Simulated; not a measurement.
**Band extrema and thermoelectric coefficients of SiO2 (Cristobalite)**

Wanted: the gap, valleys, effective masses and constant-relaxation-time transport of SiO2 (Cristobalite).

Method: DFT PBEsol, scalar-relativistic, plane waves, PAW; PAW set soft_1.

The database entry behind the starting cell lists a temperature of 340 K, so it need not match the best structure at ambient conditions.

### 1. The starting structure

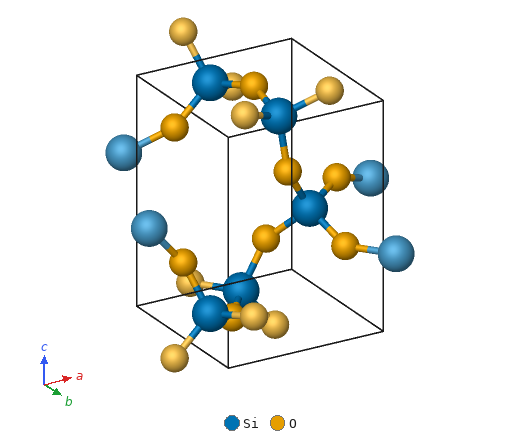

Start, viewed from a free direction; silicon blue, oxygen orange. Some periodic images of atoms are drawn too.

### 2. A first look on a coarse mesh

A cheap first run: it tells metal from semiconductor and sets the mesh and the occupations of what follows.

Contents of input.yaml:

```yaml
crystal:
  lattice:
    - [4.982, 0.0, 0.0]
    - [0.0, 4.982, 0.0]
    - [0.0, 0.0, 6.963]
  atoms:
    - { symbol: Si, position: [0.29897, 0.29897, 0.0] }
    - { symbol: Si, position: [0.20103, 0.79897, 0.25] }
    - { symbol: Si, position: [0.70103, 0.70103, 0.5] }
    - { symbol: Si, position: [0.79897, 0.20103, 0.75] }
    - { symbol: O, position: [0.23989, 0.10347, 0.17813] }
    - { symbol: O, position: [0.39653, 0.73989, 0.42813] }
    - { symbol: O, position: [0.76011, 0.89653, 0.67813] }
    - { symbol: O, position: [0.60347, 0.26011, 0.92813] }
    - { symbol: O, position: [0.73989, 0.39653, 0.57187] }
    - { symbol: O, position: [0.89653, 0.76011, 0.32187] }
    - { symbol: O, position: [0.26011, 0.60347, 0.07187] }
    - { symbol: O, position: [0.10347, 0.23989, 0.82187] }
kpoints:
  mp_grid: { grid: [4, 4, 4] }
hamiltonian:
  xc: pbesol
  pseudopotentials: { kind: paw, paw: { folder: soft_1 }, xc_functional: pbe }
scf:
  occupations: { method: gaussian, width: 0.1 }
output:
  forces: true
  stress: true
  eigenvalues: true
basis:
  ecutwfc: 600.0
```

The run is started by

```
$ dft run input.yaml --threads 4 --pin off --max-ram 16384MiB --backend cpu --events-out ev --progress --plain --runs-dir out
```

Numbers of over 12 decimals in the logs are rounded to 6 here.

The program printed:

```text
Engine: dft, aarch64-unknown-linux-gnu
Pseudopotentials: kind: paw
Pseudopotential: Si, paw, valence charge 4, recommended cutoff 420 eV (normal), soft_1/Si.paw
Pseudopotential: O, paw, valence charge 6, recommended cutoff 420 eV (normal), soft_1/O.paw
Functional definition: PBEsol
  exchange = pbesol_x
  correlation = pbesol_c
Crystal: 12 atoms, lattice volume = 172.824 Å³
Basis set: ecut = 600 eV, 5739 PW (Γ), exchange–correlation on 80×80×120 points (8 copies of the dense FFT grid, shifted against one another)
Bands: 44, of which v1, the nominal top of the filled ones, is band 32 counted from 1 (31 counted from 0)
Symmetry: 8 space group operations
Space group: P41212 (ITA 92), of the structure as read, at distance tolerance 5.6e-5 Å
k-points: 18 of 64
Non-local potential: Si, projectors of the file, l = 0: 2, l = 1: 2, l = 2: 1
Non-local potential: O, projectors of the file, l = 0: 2, l = 1: 2, l = 2: 1
PAW form: soft (Blöchl's): semilocal exchange-correlation on the pseudo side does not see the compensation charge
PAW frozen core: Si, regenerated for the run's functional, and the local potential with it (the file was generated under x = pbe(κ = 0.804, μ = 0.219515), c = pbe(β = 0.066725))
PAW frozen core: O, regenerated for the run's functional, and the local potential with it (the file was generated under x = pbe(κ = 0.804, μ = 0.219515), c = pbe(β = 0.066725))
PAW one-centre angular grid: Si, 110 points (default); XC on 64 Gauss nodes
PAW one-centre angular grid: O, 110 points (default); XC on 64 Gauss nodes
Initial density: superposition of atomic densities (chi_scale 0.1, normalization cell, long waves kept (reshape's long-wave potential 0.00 eV rms))
Initial wavefunctions: pseudopotential atomic-orbital guess
Functional: x = pbesol(κ = 0.804, μ = 0.123457), c = pbesol(β = 0.046)
SCF iter   1: F=—  HF=-6992.829125 eV  |F-HF|=—  |Δ(HF+E_count)|=         —  Δρ=1.19e-1  dr2=2.21e1  ethr=3.10e-3  ⟨swp⟩=7.5  Hψ=4100  notcnv=0  defer=13
preconditioner: auto → Resta (q_TF=auto, 2.312 Å⁻¹)  ε∞=2.6  [insulator: Δε(μ)=7.209 eV  Ē_g=17.974 eV  σ=0.100 eV  W_gap=1.00  n_scr=36 (ndim 8)  ℏωp=22.6 eV  f_vac=0.116  D(μ)=0.00/eV (n_scr^D=0)  ε∞_Penn≈2.6]
SCF iter   2: F=—  HF=-6986.639371 eV  |F-HF|=—  |Δ(HF+E_count)|=    6.19e0  Δρ=4.11e-2  dr2=1.24e0  ethr=3.10e-3  ⟨swp⟩=5.0  Hψ=2179  notcnv=0  defer=106
SCF iter   3: F=—  HF=-6986.491930 eV  |F-HF|=—  |Δ(HF+E_count)|=   1.47e-1  Δρ=1.98e-2  dr2=3.90e-1  ethr=1.93e-3  ⟨swp⟩=2.0  Hψ=795  notcnv=0  defer=52
automatic band count: iteration 3 solves 41 bands in place of 44: the levels show a gap, and the empty bands left out lie too high to hold charge; the band table lists the bands solved (type scf.n_extra_bands for more)
SCF iter   4: F=—  HF=-6986.485371 eV  |F-HF|=—  |Δ(HF+E_count)|=   6.56e-3  Δρ=1.69e-3  dr2=4.93e-3  ethr=6.09e-4  ⟨swp⟩=3.0  Hψ=1372  notcnv=0  defer=52
SCF iter   5: F=—  HF=-6986.494201 eV  |F-HF|=—  |Δ(HF+E_count)|=   8.83e-3  Δρ=5.82e-4  dr2=3.82e-4  ethr=7.70e-6  ⟨swp⟩=2.0  Hψ=1303  notcnv=0  defer=53
SCF iter   6: F=—  HF=-6986.494407 eV  |F-HF|=—  |Δ(HF+E_count)|=   2.06e-4  Δρ=6.85e-5  dr2=9.96e-6  ethr=5.97e-7  ⟨swp⟩=2.1  Hψ=1138  notcnv=0  defer=35
automatic band count: iteration 6 solves 40 bands in place of 41: the levels show a gap, and the empty bands left out lie too high to hold charge; the band table lists the bands solved (type scf.n_extra_bands for more)
SCF iter   7: F=—  HF=-6986.494307 eV  |F-HF|=—  |Δ(HF+E_count)|=   9.96e-5  Δρ=1.18e-5  dr2=2.16e-7  ethr=1.56e-8  ⟨swp⟩=2.0  Hψ=1279  notcnv=0  defer=35
SCF iter   8: F=-6986.494308 eV  HF=-6986.494308 eV  |F-HF|=1.90e-8  |Δ(HF+E_count)|=   8.97e-7  Δρ=3.49e-6  dr2=1.49e-8  ethr=1.56e-10  ⟨swp⟩=13.6  Hψ=4225  notcnv=0
SCF 1 converged in 8 iterations: F = -6986.494308 eV  dr2 = 1.49e-8
  greatest PAW one-centre occupation: 0.860 electrons in one spin orbital (limit 2), on the O atom at site 5 (counted from 0), in its partial waves of l = 0
SCF converged after 8 iterations
Free energy (F): -6986.494308 eV
Harris-Foulkes:  -6986.494308 eV  (|F-HF|=1.90e-8)
Internal energy: -6986.494308 eV  (E = F + TS)
E sigma→0 (E₀):  -6986.494308 eV
Fermi energy:    4.100404 eV
--- Per-component energies (eV) ---
  E_band       = -364.286358
  E_kinetic    = 1554.176913
  E_local      = -4510.880917  (includes V_loc(G=0)·N_el)
  E_nonlocal   = 512.963075
  E_hartree    = 1684.721343
  E_xc         = -794.379003
  E_vxc        = -923.464377  (∫ρ·V_xc dr)
  E_paw        = -3257.676485  (= ΣΔE_a)
  E_vpaw       = -366.520159  (= ΣTr[D̂ρ^β])
  E_aug_tail   = 0.001632  (compensation charges beyond the density's cutoff)
  E_ewald      = -2175.829413
  E_core_change = 0.408546  (= ΣΔE_core)
  E_smearing   = -0.000000  (= −TS)
  E_closure    = 0.000000  (closes the sum)
  Σ components = -6986.494308   (vs F -6986.494308, Δ=0.00e0)
--- Forces (eV/Å), atoms counted from 1 ---
  atom   1  Si     0.09188936     0.09188936     0.00000000
  atom   2  Si    -0.09188936     0.09188936    -0.00000000
  atom   3  Si    -0.09188936    -0.09188936     0.00000000
  atom   4  Si     0.09188936    -0.09188936    -0.00000000
  atom   5  O     -0.06752766     0.03060426     0.30103622
  atom   6  O     -0.03060426    -0.06752766     0.30103622
  atom   7  O      0.06752766    -0.03060426     0.30103622
  atom   8  O      0.03060426     0.06752766     0.30103622
  atom   9  O     -0.06752766    -0.03060426    -0.30103622
  atom  10  O     -0.03060426     0.06752766    -0.30103622
  atom  11  O      0.06752766     0.03060426    -0.30103622
  atom  12  O      0.03060426    -0.06752766    -0.30103622
  max |Σ_I F_I| component: 2.78e-17 eV/Å
--- Stress (GPa, compression-positive) ---
        3.818059       0.000000      -0.000000
        0.000000       3.818059      -0.000000
       -0.000000      -0.000000       4.488593
  P = ⅓ Tr σ = 4.0416 GPa (40.416 kbar)
--- Band table (eV; the first three rows and the last of 18) ---
  k-point 0: bands = [... 28 lower, 0.5846, 0.9738, 0.9738, 1.2437, 6.9571, 10.0196, 10.0196, 10.4414, ... 4 higher]
  k-point 1: bands = [... 28 lower, 0.6303, 0.7813, 0.9408, 1.1277, 7.3019, 9.2949, 10.2114, 10.5473, ... 4 higher]
  k-point 2: bands = [... 28 lower, 0.7308, 0.7308, 0.8469, 0.8469, 8.1905, 8.1905, 10.6259, 10.6259, ... 4 higher]
  k-point 17: bands = [... 28 lower, 0.6032, 0.6032, 0.6032, 0.6032, 10.4676, 10.4676, 10.4676, 10.4676, ... 4 higher]
```

Elapsed: 5.1 s, on 4 threads of Arm Neoverse V1, shared host; peak memory 0.61 GiB; 18 s of CPU time.

In the SCF lines HF is the Harris–Foulkes energy and dr2 the Hartree energy of the density residual, in eV; the loop may stop once dr2 is under the threshold and the program's other checks hold. Hψ counts applications of the Hamiltonian.

A gap read on the k-mesh alone can miss the band edges.

Numbers from this step:

```
free energy                         : -6986.4943 eV
pressure                            : 4.042 GPa
energy per atom                     : -582.2079 eV
volume per atom                     : 14.40 Å³/atom
VBM k                               : 0, 0, 0
CBM k                               : 0, 0, 0
gap on the ground-state mesh        : 5.713 eV
direct gap on the ground-state mesh : 5.713 eV
```

Force by atom:

| atom | x (eV/Å) | y (eV/Å) | z (eV/Å) | size |
| --- | --- | --- | --- | --- |
| Si1 | 0.092 | 0.092 | 0.000 | 0.130 |
| Si2 | -0.092 | 0.092 | 0.000 | 0.130 |
| Si3 | -0.092 | -0.092 | 0.000 | 0.130 |
| Si4 | 0.092 | -0.092 | 0.000 | 0.130 |
| O5 | -0.068 | 0.031 | 0.301 | 0.310 |
| O6 | -0.031 | -0.068 | 0.301 | 0.310 |
| O7 | 0.068 | -0.031 | 0.301 | 0.310 |
| O8 | 0.031 | 0.068 | 0.301 | 0.310 |
| O9 | -0.068 | -0.031 | -0.301 | 0.310 |
| O10 | -0.031 | 0.068 | -0.301 | 0.310 |
| O11 | 0.068 | 0.031 | -0.301 | 0.310 |
| O12 | 0.031 | -0.068 | -0.301 | 0.310 |

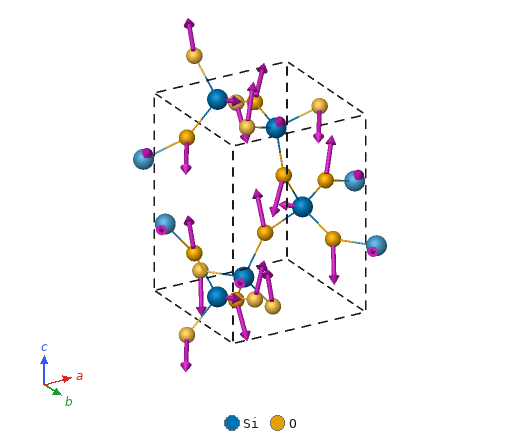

Force as arrows, the longest 0.310 eV/Å. Some periodic images of atoms are drawn too.

The cell starts compressed (4.0 GPa), and the mesh shows a gap of 5.71 eV.

### 3. Relaxing the structure

Gaps and masses hang on the geometry, which is therefore relaxed at this level first.

Edit input.yaml of step 2 so:

```diff
@@ -24,3 +24,3 @@
 scf:
-  occupations: { method: gaussian, width: 0.1 }
+  occupations: { method: gaussian, width: 0.02 }
 output:
@@ -29,3 +29,12 @@
   eigenvalues: true
+  write_density: true
+  write_potential: true
+  elf: true
+  volumetric_format: npy
 basis:
   ecutwfc: 600.0
+relax:
+  adjacent_minimum: "off"
+  f_tol: 0.005
+  max_steps: 80
+  cell: { stress_tol: 0.05 }
```

The program printed:

```text
[...]
Crystal: 12 atoms, lattice volume = 172.824 Å³
Basis set: ecut = 600 eV, 5739 PW (Γ), exchange–correlation on 80×80×120 points (8 copies of the dense FFT grid, shifted against one another)
Bands: 44, of which v1, the nominal top of the filled ones, is band 32 counted from 1 (31 counted from 0)
Symmetry: 8 space group operations
[...]
k-points: 18 of 64
[...]
SCF iter   1: F=—  HF=-6992.828289 eV  |F-HF|=—  |Δ(HF+E_count)|=         —  Δρ=1.19e-1  dr2=2.22e1  ethr=3.10e-3  ⟨swp⟩=7.2  Hψ=3846  notcnv=0  defer=16
[...]
SCF iter   8: F=-6986.494308 eV  HF=-6986.494308 eV  |F-HF|=1.97e-8  |Δ(HF+E_count)|=   9.00e-7  Δρ=3.52e-6  dr2=1.52e-8  ethr=1.56e-10  ⟨swp⟩=20.3  Hψ=7548  notcnv=0
SCF 1 converged in 8 iterations: F = -6986.494308 eV  dr2 = 1.52e-8
[...]
relax step   1: F+E_penalty+E_count = -6986.49430788 eV  Δ(F+E_penalty+E_count) = +0.000e0 eV  max|allowed force component| = 3.010e-1 eV/Å  Δτ_max = 0.0000 Å  P = +4.042 GPa  Ω = 172.824 Å³  (8 SCF iters, dr2 threshold 1.00e-7 eV, accepted)
Crystal: 12 atoms, lattice volume = 174.896 Å³
Basis set: ecut = 600 eV, 5827 PW (Γ), exchange–correlation on 80×80×120 points (8 copies of the dense FFT grid, shifted against one another)
[...]
iter 1 solved again at ethr=2.00e-5 eV; its pass at ethr=3.10e-3 eV (dr2=1.28e-2 eV) is discarded
[...]
SCF iter   5: F=-6986.531333 eV  HF=-6986.531333 eV  |F-HF|=6.99e-7  |Δ(HF+E_count)|=   1.23e-5  Δρ=9.87e-6  dr2=2.20e-7  ethr=1.87e-9  ⟨swp⟩=14.9  Hψ=7281  notcnv=0
SCF 2 converged in 5 iterations: F = -6986.531333 eV  dr2 = 2.20e-7
  Residual-converged pass: ⟨swp⟩=1.1  Hψ=866  notcnv=0  max |occ|·‖R‖ = 7.1e-9 eV (tolerance 1.0e-8 eV)  dr2=2.20e-7  dr2_onsite=2.75e-9  max |Δocc| = 0.0e0
[...]
relax step   2: F+E_penalty+E_count = -6986.53133336 eV  Δ(F+E_penalty+E_count) = -3.703e-2 eV  max|allowed force component| = 1.693e-1 eV/Å  Δτ_max = 0.0038 Å  P = +2.139 GPa  Ω = 174.896 Å³  energy of the carried Pulay correction = -2.675e-4 eV  (5 SCF iters, dr2 threshold 1.20e-6 eV, accepted)
Crystal: 12 atoms, lattice volume = 177.321 Å³
Basis set: ecut = 600 eV, 5897 PW (Γ), exchange–correlation on 80×80×120 points (8 copies of the dense FFT grid, shifted against one another)
[...]
SCF iter   5: F=-6986.546759 eV  HF=-6986.546758 eV  |F-HF|=1.15e-6  |Δ(HF+E_count)|=   1.77e-5  Δρ=1.16e-5  dr2=3.36e-7  ethr=1.87e-9  ⟨swp⟩=15.3  Hψ=7778  notcnv=0
SCF 3 converged in 5 iterations: F = -6986.546759 eV  dr2 = 3.36e-7
[...]
relax step   3: F+E_penalty+E_count = -6986.54675914 eV  Δ(F+E_penalty+E_count) = -1.543e-2 eV  max|allowed force component| = 8.810e-3 eV/Å  Δτ_max = 0.0053 Å  P = +0.066 GPa  Ω = 177.321 Å³  energy of the carried Pulay correction = -5.768e-4 eV  (5 SCF iters, dr2 threshold 1.20e-6 eV, accepted)
[...]
relax step   4: F+E_penalty+E_count = -6986.54684536 eV  Δ(F+E_penalty+E_count) = -8.621e-5 eV  max|allowed force component| = 5.541e-4 eV/Å  Δτ_max = 0.0017 Å  P = +0.000 GPa  Ω = 177.304 Å³  energy of the carried Pulay correction = -5.746e-4 eV  (5 SCF iters, dr2 threshold 1.44e-8 eV, accepted)
Basis set: ecut = 600 eV, 5897 PW (Γ), exchange–correlation on 90×90×120 points (8 copies of the dense FFT grid, shifted against one another)
[...]
SCF iter   1: F=—  HF=-6986.547291 eV  |F-HF|=—  |Δ(HF+E_count)|=         —  Δρ=4.67e-5  dr2=1.38e-7  ethr=4.79e-7  ⟨swp⟩=4.2  Hψ=6775  notcnv=0
eigensolver tolerance schedule: the retry pair's looser diagonalisation over-reported the residual by 2228.53 of it (diagonalisation noise at 0.53 of the residual, at the tolerance the schedule requests for it); recorded, not acted on — ethr = c·dr2/N_el stays at c = 1.0e-1
[...]
SCF iter   2: F=—  HF=-6986.547377 eV  |F-HF|=—  |Δ(HF+E_count)|=   8.56e-5  Δρ=2.36e-5  dr2=3.77e-8  ethr=2.15e-10  ⟨swp⟩=3.2  Hψ=1871  notcnv=0
[...]
SCF iter   5: F=-6986.547430 eV  HF=-6986.547430 eV  |F-HF|=2.73e-12  |Δ(HF+E_count)|=   4.20e-9  Δρ=2.13e-7  dr2=3.93e-11  ethr=1.00e-12  ⟨swp⟩=7.0  Hψ=3875  notcnv=0
SCF 5 converged in 5 iterations: F = -6986.547430 eV  dr2 = 3.93e-11
relax step   5: F+E_penalty+E_count = -6986.54742979 eV  Δ(F+E_penalty+E_count) = -5.844e-4 eV  max|allowed force component| = 5.559e-4 eV/Å  Δτ_max = 0.0000 Å  P = +0.001 GPa  Ω = 177.304 Å³  stress off target by 8.28e-3 GPa  SCF on the basis re-selected at this cell (its energy is not comparable with the rows above)  (5 SCF iters)
basis re-selected at this cell: Δ(F+E_penalty+E_count) = -5.844e-4 eV, ΔP = +0.001 GPa vs the last step (what re-selecting the basis moved, of the pressure what is left beyond the Pulay correction that the steps carried, after the strain that the cell walked since its last selection, with what the two solves' SCF thresholds leave and, on support functions, any second-order correction that the steps lacked; it is no measure of the basis error at this ecutwfc). The dense FFT grid was sized anew with the basis: this SCF ran on 45×45×60 points, the steps before it on 40×40×60, so part of this shift can come from that change (see relax.cell in the input reference). [rest of the remark cut]
SCF converged after 5 iterations
Free energy (F): -6986.547430 eV
[...]
Internal energy: -6986.547430 eV  (E = F + TS)
E sigma→0 (E₀):  -6986.547430 eV
Fermi energy:    3.837231 eV
[...]
--- Forces (eV/Å), atoms counted from 1 ---
  atom   1  Si    -0.00049298    -0.00049298     0.00000000
  atom   2  Si     0.00049298    -0.00049298    -0.00000000
  atom   3  Si     0.00049298     0.00049298     0.00000000
  atom   4  Si    -0.00049298     0.00049298    -0.00000000
  atom   5  O      0.00055590     0.00024718    -0.00032428
  atom   6  O     -0.00024718     0.00055590    -0.00032428
  atom   7  O     -0.00055590    -0.00024718    -0.00032428
  atom   8  O      0.00024718    -0.00055590    -0.00032428
  atom   9  O      0.00055590    -0.00024718     0.00032428
  atom  10  O     -0.00024718    -0.00055590     0.00032428
  atom  11  O     -0.00055590     0.00024718     0.00032428
  atom  12  O      0.00024718     0.00055590     0.00032428
  max |Σ_I F_I| component: 1.37e-17 eV/Å
--- Stress (GPa, compression-positive) ---
       -0.002602      -0.000000      -0.000000
       -0.000000      -0.002602      -0.000000
       -0.000000      -0.000000       0.008283
  P = ⅓ Tr σ = 0.0010 GPa (0.010 kbar)
--- Band table (eV; the first three rows and the last of 18) ---
  k-point 0: bands = [... 28 lower, 0.3742, 0.7662, 0.7662, 1.0505, 6.6240, 9.7202, 9.7202, 10.0377, ... 8 higher]
  k-point 1: bands = [... 28 lower, 0.4199, 0.5779, 0.7312, 0.9375, 6.9654, 8.9585, 9.8587, 10.1772, ... 8 higher]
  k-point 2: bands = [... 28 lower, 0.5287, 0.5287, 0.6564, 0.6564, 7.8472, 7.8472, 10.3181, 10.3181, ... 8 higher]
  k-point 17: bands = [... 28 lower, 0.4196, 0.4196, 0.4196, 0.4196, 10.1196, 10.1196, 10.1196, 10.1196, ... 8 higher]
--- Relaxed structure (4 steps of the walk, 4 accepted, 1 SCFs on fresh bases) ---
  F+E_penalty+E_count = -6986.54742979 eV   max|allowed force component| = 5.559e-4 eV/Å   (the final SCF, on the basis selected at the relaxed cell)
  cell:  # Å, volume = 177.3043 Å³
    - [5.029294, 0, -2.2419660615487803e-18]
    - [0, 5.029294, 0]
    - [-3.1334423296997497e-18, 0, 7.009795]
  atoms:
    - { symbol: Si, position: [0.297969, 0.297969, 0] }
    - { symbol: Si, position: [0.202031, 0.797969, 0.250000] }
    - { symbol: Si, position: [0.702031, 0.702031, 0.500000] }
    - { symbol: Si, position: [0.797969, 0.202031, 0.75] }
    - { symbol: O, position: [0.239606, 0.101701, 0.178243] }
    - { symbol: O, position: [0.398299, 0.739606, 0.428243] }
    - { symbol: O, position: [0.760394, 0.898299, 0.678243] }
    - { symbol: O, position: [0.601701, 0.260394, 0.928243] }
    - { symbol: O, position: [0.739606, 0.398299, 0.571757] }
    - { symbol: O, position: [0.898299, 0.760394, 0.321757] }
    - { symbol: O, position: [0.260394, 0.601701, 0.071757] }
    - { symbol: O, position: [0.101701, 0.239606, 0.821757] }
```

Run time: 30 s. Hardware: 4 threads; peak memory 0.7 GiB.

Step by step:

| step | energy less that of the first step (eV) | largest force component (eV/Å) | pressure (GPa) | volume (Å³) |
| --- | --- | --- | --- | --- |
| 1 | 0.0000 | 0.3010 | 4.04 | 172.82 |
| 2 | -0.0370 | 0.1693 | 2.14 | 174.90 |
| 3 | -0.0525 | 0.0088 | 0.07 | 177.32 |
| 4 | -0.0525 | 0.0006 | 0.00 | 177.30 |
| 5* | -0.0531 | 0.0006 | 0.00 | 177.30 |

Relaxation steps marked * repeat the geometry before them on a plane-wave basis chosen anew for their cell, so energy and pressure can jump there.

Forces are held to the 8 operations that the run works with; a distortion that breaks them can't arise in this run.

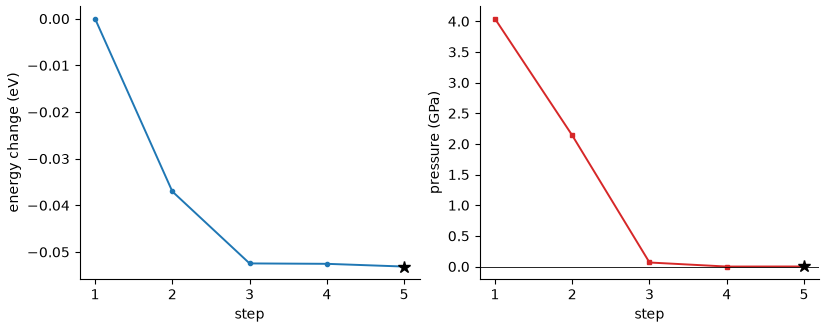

Energy and pressure along the relaxation. Stars mark steps on a basis chosen anew.

| conventional cell, symmetrised | before | after | change |
| --- | --- | --- | --- |
| a (Å) | 4.982 | 5.029 | +0.9 % |
| b (Å) | 4.982 | 5.029 | +0.9 % |
| c (Å) | 6.963 | 7.010 | +0.7 % |
| volume (Å³/atom) | 14.40 | 14.78 | +2.6 % |

Numbers from this step:

| Quantity | Value |
| --- | --- |
| free energy | -6986.5474 eV |
| pressure | 0.001026 GPa |
| energy per atom | -582.2123 eV |
| volume per atom | 14.78 Å³/atom |
| gap on the ground-state mesh | 5.574 eV |
| direct gap on the ground-state mesh | 5.574 eV |

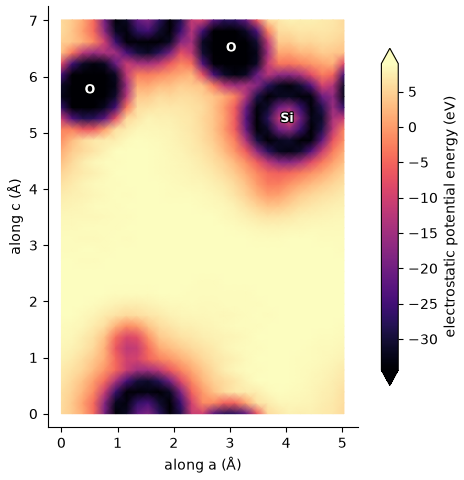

Electrostatic potential energy in the ac plane at fractional y = 0.240, with atoms of Si and O within 0.2 Å of it. With pseudopotentials it is smooth inside the atoms' cores, unlike the true potential.

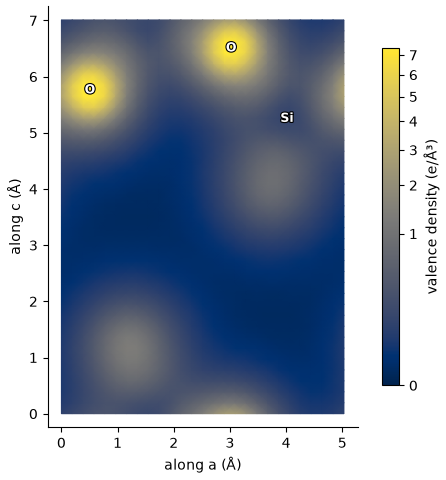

Valence density in the ac plane at fractional y = 0.240, with atoms of Si and O within 0.2 Å of it. It is the smooth field of the valence electrons, not physical close to the nuclei. The colour scale is stretched toward low values.

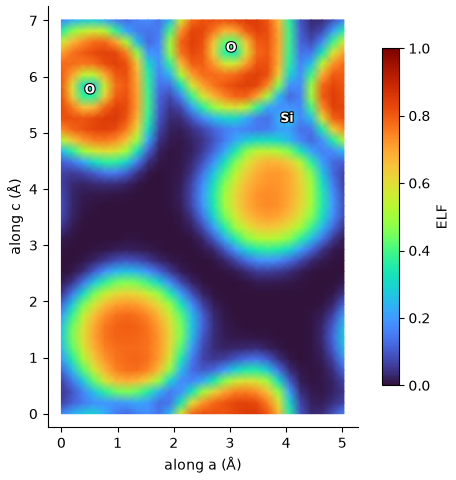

ELF in the ac plane at fractional y = 0.240, with atoms of Si and O within 0.2 Å of it. It is the smooth field of the valence electrons, not physical close to the nuclei.

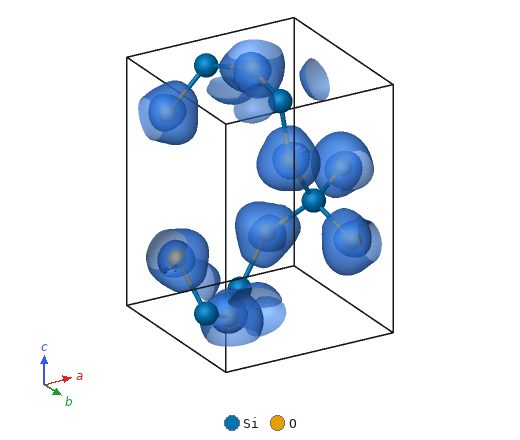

Surface of ELF = 0.78.

The relaxation ends with a largest force component of 5.6e-4 eV/Å and a pressure of 0.00 GPa.

(Continued in part 2 of 3.)

[Launcher and loader lines and one remark on files are left out of these logs.]

[Logs are printed without paths, hosts, clocks, repeated set-up lines and the standing remarks that a program may print on its own settings, such as how far it seeks lower states.]

[Hosts, paths, dates, database ids (printed as entryN), source tags and the programs' standing remarks are cut or masked in the printed files.]
